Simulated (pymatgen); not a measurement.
# Powder pattern of MgV₂O₆

MgV₂O₆ in the orthorhombic space group Pbcn, a = 13.592 Å, b = 5.568 Å and c = 4.805 Å (computed by DFT). What is shown is a simulation from the crystal structure: X-rays of 1.39222 Å, from 1° to 40°, kinematic theory, the atoms at rest. Lines under 0.5 % of the strongest are left out.

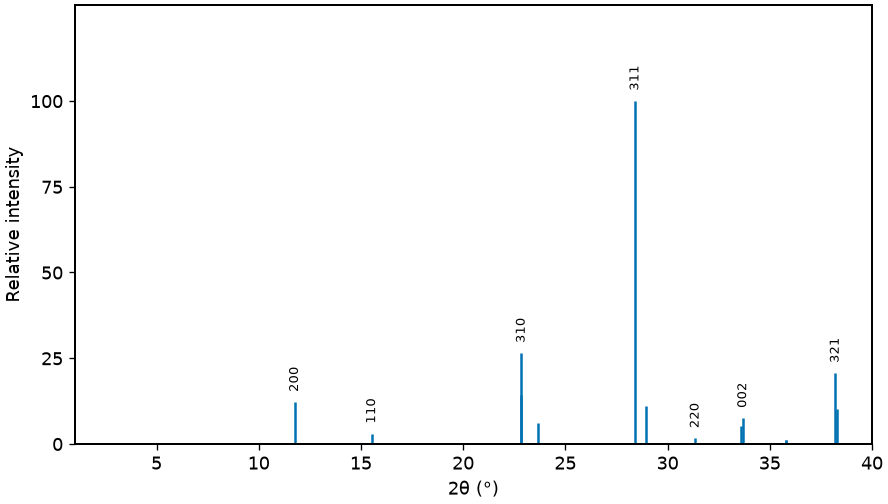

The strongest line is (311) at 2θ = 28.41°, which by Bragg's law belongs to a spacing of 2.837 Å. The next strongest, (310) at 22.85°, reaches 26 % of it. (111) and (310) lie only 0.000° apart near 22.9°, so a laboratory diffractometer would show them as one peak. The first line, (200) at 11.76°, comes from the widest-spaced planes that reflect noticeably, 6.796 Å apart.

Cost of the run (pymatgen, X-ray powder pattern, MgV2O6): 1.4 s of wall time on 1 thread of Arm Neoverse V1, shared host.
